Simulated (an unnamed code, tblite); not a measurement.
# The cluster Mn₂O₂−: spin-state energies by level

Aim: set other spin states of the cluster Mn₂O₂− against its doublet, on many levels of theory.

The runs use the unnamed code, Gaussian basis; as each input shows.

Plan: quartet, relaxed (GFN1-xTB, GFN2-xTB, PBE0-D4/def2-TZVPD, PBE-D4/def2-TZVPD, r2SCAN-D4/def2-TZVPD, LDA/def2-TZVPD, ωB97M-V/def2-TZVPD, HSE06-D4/def2-TZVPD, BLYP-D4/def2-TZVPD, B3LYP-D4/def2-TZVPD, HF/STO-3G, CCSD(T)/def2-SVPD, MP2/def2-TZVPD, RPA/def2-TZVPD); sextet, relaxed (GFN1-xTB, GFN2-xTB, PBE0-D4/def2-TZVPD, PBE-D4/def2-TZVPD, r2SCAN-D4/def2-TZVPD, LDA/def2-TZVPD, ωB97M-V/def2-TZVPD, HSE06-D4/def2-TZVPD, BLYP-D4/def2-TZVPD, B3LYP-D4/def2-TZVPD, HF/STO-3G, CCSD(T)/def2-SVPD, MP2/def2-TZVPD, RPA/def2-TZVPD); the doublet's energies come from earlier runs.

1 further run of the same task is left out (for a known fault of the program). Runs told in other sessions of the task aren't counted.

## Step 1: The structure

The doublet was relaxed beforehand with PBE0-D4/def2-SVPD. At that level it is the lowest of the isomers that a small search found.

4 atoms, charge -1, spin multiplicity 2.

Atoms are counted from 1 here; the program's logs count them from 0.

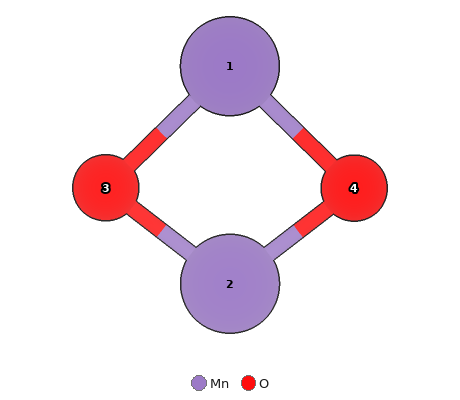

The structure; manganese light purple, oxygen red; atoms are numbered from 1 in the order of the file.

No spin-orbit coupling is included. The ion is computed in the gas phase, without counter-ions or solvent.

## Step 2: Relaxing the quartet

in.yaml

```yaml
crystal:
  periodic: [false, false, false]
  atoms:
    - {symbol: Mn, position_ang: [-0.740074, 0.169445, -1.101906]}
    - {symbol: Mn, position_ang: [0.657005, -0.150395, 0.978167]}
    - {symbol: O, position_ang: [-0.084282, 1.390963, 0.361693]}
    - {symbol: O, position_ang: [0.167351, -1.410012, -0.237954]}
basis:
  gaussian: {orbitals: def2-SVPD}
total_charge: -1
magnetization: {spin_polarized: true, initial_magnetization: 3}
hamiltonian: {xc: pbe0, dispersion: d4}
scf: {lower_state_search: "off"}
output: {orbitals: {seedname: orbitals}}
relax: {f_tol: 0.02, max_steps: 100}
```

Command:

```
> dft run in.yaml --threads 4 --pin off --events-out ev --progress --plain --max-ram 3916MiB
```

Log, shortened:

```text
Functional definition: PBE0
  name "PBE0"
  cite "Adamo & Barone, J. Chem. Phys. 110, 6158 (1999) doi:10.1063/1.478522"
  cite "Perdew, Burke & Ernzerhof, Phys. Rev. Lett. 77, 3865 (1996) doi:10.1103/PhysRevLett.77.3865"
  parent pbe
[...]
1245 factors; integrals over basis functions are off by at most 1.8e-4 eV
[...]
mean field -66706.77728051 eV, -2451.4288495812 hartree, gradient 3.3e-6 eV, S^2 7.221967; 0 other end points of the search recorded, 0 dependent functions left out
[...]
reference -66706.77730857 eV, -2451.4288506123 hartree; 35, 32 occupied and 79, 82 virtual orbitals, 1245 factors
[...]
relax step   8: F+E_penalty+E_count = -66708.45433485 eV  Δ(F+E_penalty+E_count) = -3.538e-5 eV  max|allowed force component| = 2.306e-3 eV/Å  Δτ_max = 0.0015 Å  (32 SCF iters, accepted)
Total energy: -66708.45436240 eV, -2451.4904812038 hartree
Atom 0 at    -0.630731     0.140883    -0.940331 Å, force     0.001285     0.000806     0.002306 eV/Å
Atom 1 at     0.744519    -0.158877     1.112609 Å, force    -0.000614    -0.000304    -0.001072 eV/Å
Atom 2 at    -0.172053     1.336554     0.204517 Å, force    -0.000597    -0.001492    -0.001468 eV/Å
Atom 3 at     0.058265    -1.318559    -0.376795 Å, force    -0.000075     0.000991     0.000234 eV/Å
Dipole moment:    -0.095301    -0.001140    -0.150045 e Å
Checks for a lower state left out: stability, starts, cluster_reference, orbital_swaps, neighbouring_geometries, increment
```

It took 32 s on 4 threads of Arm Neoverse V2, shared host.

Step by step:

```csv
step,energy from step 1 (eV),largest force component (eV/Å)
1,0.0000,1.7812
2,-0.1754,1.1634
3,-0.9272,2.6606
4,-1.4800,1.4431
5,-1.5714,0.1301
6,-1.5736,0.0328
7,-1.5738,0.0183
8,-1.5738,0.0023
```

The force was under the threshold of 0.02 eV/Å already at step 7, but the program went on to step 8.

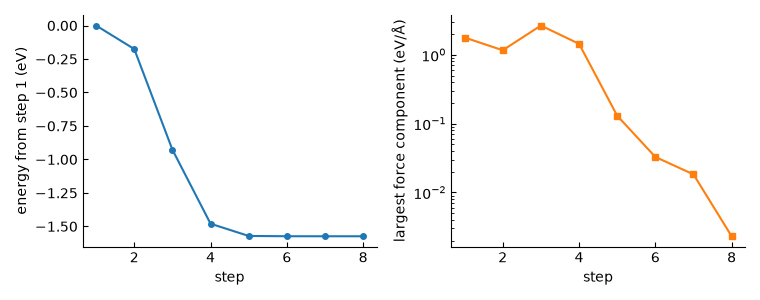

Energy and force, step by step.

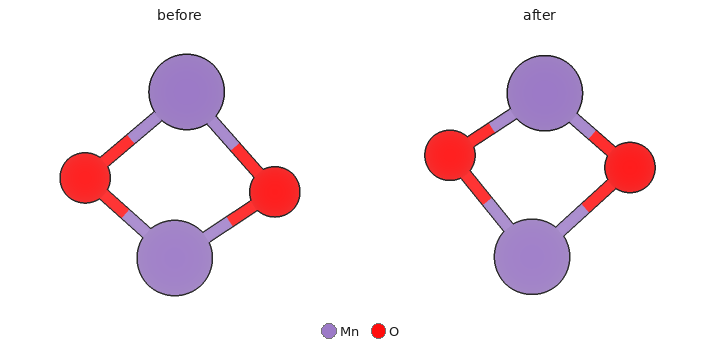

Before and after, at one scale.

Close pairs (by a distance rule), those that changed most:

```csv
bond,before (Å),after (Å),change (Å)
Mn1–O4,2.016,1.709,-0.307
Mn1–O3,2.016,1.718,-0.298
Mn2–O4,1.818,2.009,+0.190
Mn2–O3,1.818,1.975,+0.157
Mn1–Mn2,2.526,2.489,-0.037
```

## Step 3: Quartet, first pass, PBE0-D4/def2-SVP

start.molden holds the orbitals of an earlier run on this state, given as this run's starting guess.

in.yaml

```yaml
crystal:
  periodic: [false, false, false]
  atoms:
    - {symbol: Mn, position_ang: [-0.630731, 0.140883, -0.940331]}
    - {symbol: Mn, position_ang: [0.744519, -0.158877, 1.112609]}
    - {symbol: O, position_ang: [-0.172053, 1.336554, 0.204517]}
    - {symbol: O, position_ang: [0.058265, -1.318559, -0.376795]}
basis:
  gaussian: {orbitals: def2-SVP, initial_orbitals: start.molden}
total_charge: -1
magnetization: {spin_polarized: true, initial_magnetization: 3}
hamiltonian: {xc: pbe0, dispersion: d4}
output: {orbitals: {seedname: orbitals}}
```

Launched as before.

Log, shortened:

```text
Functional definition: PBE0
  name "PBE0"
  cite "Adamo & Barone, J. Chem. Phys. 110, 6158 (1999) doi:10.1063/1.478522"
  cite "Perdew, Burke & Ernzerhof, Phys. Rev. Lett. 77, 3865 (1996) doi:10.1103/PhysRevLett.77.3865"
  parent pbe
[...]
960 factors; integrals over basis functions are off by at most 7.1e-4 eV
[...]
mean field -66708.52586436 eV, -2451.4931088524 hartree, gradient 8.2e-6 eV, S^2 7.220793; 14 other end points of the search recorded, 0 dependent functions left out
reference -66708.52589512 eV, -2451.4931099826 hartree; 35, 32 occupied and 55, 58 virtual orbitals, 960 factors
Total energy: -66708.63068272 eV, -2451.4969608561 hartree
```

Wall time 47 s (4 threads of Arm Neoverse V2, shared host).

From the report: HOMO 0.50 eV, LUMO 2.78 eV (over both spins); ⟨S²⟩ 7.221 (pure: 3.75); the next solution that the search met lies 1.629 eV higher. Doubts: spin contamination, highest occupied level lies above zero.

## Step 4: Quartet, GFN1-xTB

Tight binding, by tblite at 300 K electronic temperature and without a spin-polarisation term:

```python
tblite.interface.Calculator('GFN1-xTB', numbers, positions, charge=-1, uhf=3).singlepoint()
```

Energy -385.2536 eV.

## Step 5: Quartet, GFN2-xTB

Tight binding, by tblite at 300 K electronic temperature and without a spin-polarisation term:

```python
tblite.interface.Calculator('GFN2-xTB', numbers, positions, charge=-1, uhf=3).singlepoint()
```

Energy -376.9623 eV.

## Step 6: Quartet, PBE0-D4/def2-TZVPD

in.yaml: that of step 3 with these lines changed.

```diff
@@ -8,3 +8,3 @@
 basis:
-  gaussian: {orbitals: def2-SVP, initial_orbitals: start.molden}
+  gaussian: {orbitals: def2-TZVPD, initial_orbitals: start.molden}
 total_charge: -1
@@ -12,2 +12,3 @@
 hamiltonian: {xc: pbe0, dispersion: d4}
+scf: {omitted_lower_state_checks: [starts]}
 output: {orbitals: {seedname: orbitals}}
```

Same command.

Log, shortened:

```text
Functional definition: PBE0
  name "PBE0"
  cite "Adamo & Barone, J. Chem. Phys. 110, 6158 (1999) doi:10.1063/1.478522"
  cite "Perdew, Burke & Ernzerhof, Phys. Rev. Lett. 77, 3865 (1996) doi:10.1103/PhysRevLett.77.3865"
  parent pbe
[...]
1452 factors; their error is unknown
[...]
mean field -66722.79614189 eV, -2452.0175318788 hartree, gradient 1.4e-5 eV, S^2 7.215907; 0 other end points of the search recorded, 0 dependent functions left out
reference -66722.79617079 eV, -2452.0175329409 hartree; 35, 32 occupied and 141, 144 virtual orbitals, 1452 factors
Total energy: -66722.90095840 eV, -2452.0213838144 hartree
Checks for a lower state left out: starts
```

Run time: 7 s. Hardware: 4 threads of Arm Neoverse V2, shared host; peak memory 0.66 GiB.

HOMO -0.08 eV, LUMO 2.23 eV (over both spins); ⟨S²⟩ 7.216 (pure: 3.75). Doubts: spin contamination.

## Step 7: Quartet, PBE-D4/def2-TZVPD

in.yaml: that of step 6 with these lines changed.

```diff
@@ -11,3 +11,3 @@
 magnetization: {spin_polarized: true, initial_magnetization: 3}
-hamiltonian: {xc: pbe0, dispersion: d4}
+hamiltonian: {xc: pbe, dispersion: d4}
 scf: {omitted_lower_state_checks: [starts]}
```

Same command.

Log, shortened:

```text
Functional definition: PBE
  name "PBE"
  cite "Perdew, Burke & Ernzerhof, Phys. Rev. Lett. 77, 3865 (1996) doi:10.1103/PhysRevLett.77.3865"
  parent pbe
[...]
1276 factors; their error is unknown
[...]
mean field -66722.95035016 eV, -2452.0231989283 hartree, gradient 2.1e-5 eV, S^2 6.702509; 0 other end points of the search recorded, 0 dependent functions left out
reference -66722.95038749 eV, -2452.0232003001 hartree; 35, 32 occupied and 141, 144 virtual orbitals, 1276 factors
Total energy: -66723.07634306 eV, -2452.0278290820 hartree
Checks for a lower state left out: starts
```

Run time: 3.8 s. Hardware: 4 threads of Arm Neoverse V2, shared host.

HOMO 0.71 eV, LUMO 1.19 eV (over both spins); ⟨S²⟩ 6.703 (pure: 3.75). Doubts: spin contamination, highest occupied level lies above zero.

## Step 8: Quartet, r2SCAN-D4/def2-TZVPD

in.yaml: that of step 7 with these lines changed.

```diff
@@ -11,3 +11,3 @@
 magnetization: {spin_polarized: true, initial_magnetization: 3}
-hamiltonian: {xc: pbe, dispersion: d4}
+hamiltonian: {xc: r2scan, dispersion: d4}
 scf: {omitted_lower_state_checks: [starts]}
```

Launched as before.

Log, shortened:

```text
Functional definition: r2SCAN
  name "r2SCAN"
  cite "Furness, Kaplan, Ning, Perdew & Sun, J. Phys. Chem. Lett. 11, 8208 (2020) doi:10.1021/acs.jpclett.0c02405"
  cite "Furness, Kaplan, Ning, Perdew & Sun, J. Phys. Chem. Lett. 11, 9248 (2020) doi:10.1021/acs.jpclett.0c03077"
  parent r2scan
[...]
1276 factors; their error is unknown
[...]
mean field -66736.75496997 eV, -2452.5305093493 hartree, gradient 3.2e-5 eV, S^2 7.051642; 0 other end points of the search recorded, 0 dependent functions left out
reference -66736.75499950 eV, -2452.5305104342 hartree; 35, 32 occupied and 141, 144 virtual orbitals, 1276 factors
Total energy: -66736.77967219 eV, -2452.5314171392 hartree
Checks for a lower state left out: starts
```

Wall time 10 s (4 threads of Arm Neoverse V2, shared host).

From the report: HOMO 0.57 eV, LUMO 1.21 eV (over both spins); ⟨S²⟩ 7.052 (pure: 3.75). Doubts: spin contamination, highest occupied level lies above zero.

## Step 9: Quartet, LDA/def2-TZVPD

in.yaml: that of step 8 with these lines changed.

```diff
@@ -11,3 +11,3 @@
 magnetization: {spin_polarized: true, initial_magnetization: 3}
-hamiltonian: {xc: r2scan, dispersion: d4}
+hamiltonian: {xc: lda}
 scf: {omitted_lower_state_checks: [starts]}
```

The command is unchanged.

Log, shortened:

```text
Functional definition: SPW92
  name "SPW92"
  cite "Dirac, Proc. Camb. Phil. Soc. 26, 376 (1930) doi:10.1017/S0305004100016108"
  cite "Slater, Phys. Rev. 81, 385 (1951) doi:10.1103/PhysRev.81.385"
  cite "Perdew & Wang, Phys. Rev. B 45, 13244 (1992) doi:10.1103/PhysRevB.45.13244"
[...]
1276 factors; their error is unknown
[...]
mean field -66583.32812762 eV, -2446.8921768892 hartree, gradient 3.1e-5 eV, S^2 6.594860; 0 other end points of the search recorded, 0 dependent functions left out
reference -66583.32815911 eV, -2446.8921780465 hartree; 35, 32 occupied and 141, 144 virtual orbitals, 1276 factors
Total energy: -66583.32815911 eV, -2446.8921780465 hartree
Checks for a lower state left out: starts
```

Wall time 1.9 s (4 threads of Arm Neoverse V2, shared host).

Report: HOMO 0.63 eV, LUMO 0.90 eV (over both spins); ⟨S²⟩ 6.595 (pure: 3.75). Doubts: spin contamination, highest occupied level lies above zero.

## Step 10: Quartet, ωB97M-V/def2-TZVPD

in.yaml: that of step 9 with these lines changed.

```diff
@@ -11,3 +11,3 @@
 magnetization: {spin_polarized: true, initial_magnetization: 3}
-hamiltonian: {xc: lda}
+hamiltonian: {xc: {name: wB97M-V}}
 scf: {omitted_lower_state_checks: [starts]}
```

Launched as before.

Log, shortened:

```text
Functional definition: wB97M-V
  name "wB97M-V"
  cite "Mardirossian & Head-Gordon, J. Chem. Phys. 144, 214110 (2016) doi:10.1063/1.4952647"
  cite "Becke, J. Chem. Phys. 107, 8554 (1997) doi:10.1063/1.475007"
  cite "Vydrov & Van Voorhis, J. Chem. Phys. 133, 244103 (2010) doi:10.1063/1.3521275"
  # Of w^i u^j: cxij and so on, Table III.
[...]
  gx(w, u) = 1 - cx + cx01*u + cx10*w
[...]
1300 factors; their error is unknown
268 factors; integrals over basis functions are off by at most 3.3e-5 eV
[...]
mean field -66733.80846523 eV, -2452.4222272970 hartree, gradient 1.7e-5 eV, S^2 7.115561; 0 other end points of the search recorded, 0 dependent functions left out
reference -66733.80850214 eV, -2452.4222286535 hartree; 35, 32 occupied and 141, 144 virtual orbitals, 1300 factors
Total energy: -66733.80850214 eV, -2452.4222286535 hartree
Checks for a lower state left out: starts
```

It took 51 s on 4 threads of Arm Neoverse V2, shared host; peak memory 1.2 GiB.

Report: HOMO -2.02 eV, LUMO 3.65 eV (over both spins); ⟨S²⟩ 7.116 (pure: 3.75). Doubts: spin contamination.

## Step 11: Quartet, HSE06-D4/def2-TZVPD

in.yaml: that of step 10 with these lines changed.

```diff
@@ -11,3 +11,3 @@
 magnetization: {spin_polarized: true, initial_magnetization: 3}
-hamiltonian: {xc: {name: wB97M-V}}
+hamiltonian: {xc: hse06, dispersion: d4}
 scf: {omitted_lower_state_checks: [starts]}
```

The command is unchanged.

Log, shortened:

```text
Functional definition: HSE06
  name "HSE06"
  cite "Heyd, Scuseria & Ernzerhof, J. Chem. Phys. 118, 8207 (2003) doi:10.1063/1.1564060"
  cite "Krukau, Vydrov, Izmaylov & Scuseria, J. Chem. Phys. 125, 224106 (2006) doi:10.1063/1.2404663"
  cite "Heyd & Scuseria, J. Chem. Phys. 120, 7274 (2004) doi:10.1063/1.1668634"
  cite "Ernzerhof & Perdew, J. Chem. Phys. 109, 3313 (1998) doi:10.1063/1.476928"
[...]
1452 factors; their error is unknown
73 factors; integrals over basis functions are off by at most 3.4e-5 eV
[...]
mean field -66722.26107883 eV, -2451.9978686739 hartree, gradient 1.1e-5 eV, S^2 7.217332; 0 other end points of the search recorded, 0 dependent functions left out
reference -66722.26111735 eV, -2451.9978700898 hartree; 35, 32 occupied and 141, 144 virtual orbitals, 1452 factors
Total energy: -66722.36037266 eV, -2452.0015176550 hartree
Checks for a lower state left out: starts
```

Run time: 7 s. Hardware: 4 threads of Arm Neoverse V2, shared host; peak memory 0.7 GiB.

HOMO 0.31 eV, LUMO 1.85 eV (over both spins); ⟨S²⟩ 7.217 (pure: 3.75). Doubts: spin contamination, highest occupied level lies above zero.

## Step 12: Quartet, BLYP-D4/def2-TZVPD

in.yaml: that of step 11 with these lines changed.

```diff
@@ -11,3 +11,3 @@
 magnetization: {spin_polarized: true, initial_magnetization: 3}
-hamiltonian: {xc: hse06, dispersion: d4}
+hamiltonian: {xc: {name: BLYP}, dispersion: d4}
 scf: {omitted_lower_state_checks: [starts]}
```

Same command.

Log, shortened:

```text
Functional definition: BLYP
  name "BLYP"
  cite "Becke, Phys. Rev. A 38, 3098 (1988) doi:10.1103/PhysRevA.38.3098"
  cite "Lee, Yang & Parr, Phys. Rev. B 37, 785 (1988) doi:10.1103/PhysRevB.37.785"
[...]
1276 factors; their error is unknown
[...]
mean field -66742.12087102 eV, -2452.7277025757 hartree, gradient 2.8e-5 eV, S^2 6.613568; 0 other end points of the search recorded, 0 dependent functions left out
reference -66742.12112203 eV, -2452.7277118001 hartree; 35, 32 occupied and 141, 144 virtual orbitals, 1276 factors
Total energy: -66742.39801728 eV, -2452.7378875127 hartree
Checks for a lower state left out: starts
```

Run time: 4.7 s. Hardware: 4 threads of Arm Neoverse V2, shared host.

Report: HOMO 0.83 eV, LUMO 1.33 eV (over both spins); ⟨S²⟩ 6.614 (pure: 3.75). Doubts: spin contamination, highest occupied level lies above zero.

## Step 13: Quartet, B3LYP-D4/def2-TZVPD

in.yaml: that of step 12 with these lines changed.

```diff
@@ -11,3 +11,3 @@
 magnetization: {spin_polarized: true, initial_magnetization: 3}
-hamiltonian: {xc: {name: BLYP}, dispersion: d4}
+hamiltonian: {xc: {name: B3LYP}, dispersion: d4}
 scf: {omitted_lower_state_checks: [starts]}
```

Same command.

Log, shortened:

```text
Functional definition: B3LYP
  name "B3LYP"
  cite "Stephens, Devlin, Chabalowski & Frisch, J. Phys. Chem. 98, 11623 (1994) doi:10.1021/j100096a001"
  cite "Becke, Phys. Rev. A 38, 3098 (1988) doi:10.1103/PhysRevA.38.3098"
  cite "Lee, Yang & Parr, Phys. Rev. B 37, 785 (1988) doi:10.1103/PhysRevB.37.785"
  cite "Vosko, Wilk & Nusair, Can. J. Phys. 58, 1200 (1980) doi:10.1139/p80-159"
[...]
1406 factors; their error is unknown
[...]
mean field -66740.39992346 eV, -2452.6644589195 hartree, gradient 2.0e-5 eV, S^2 7.045532; 0 other end points of the search recorded, 0 dependent functions left out
reference -66740.40011363 eV, -2452.6644659078 hartree; 35, 32 occupied and 141, 144 virtual orbitals, 1406 factors
Total energy: -66740.61007801 eV, -2452.6721819565 hartree
Checks for a lower state left out: starts
```

It took 6.5 s on 4 threads of Arm Neoverse V2, shared host; peak memory 0.64 GiB.

HOMO 0.04 eV, LUMO 1.88 eV (over both spins); ⟨S²⟩ 7.046 (pure: 3.75). Doubts: spin contamination, highest occupied level lies above zero.

(Continued in part 2 of 3.)
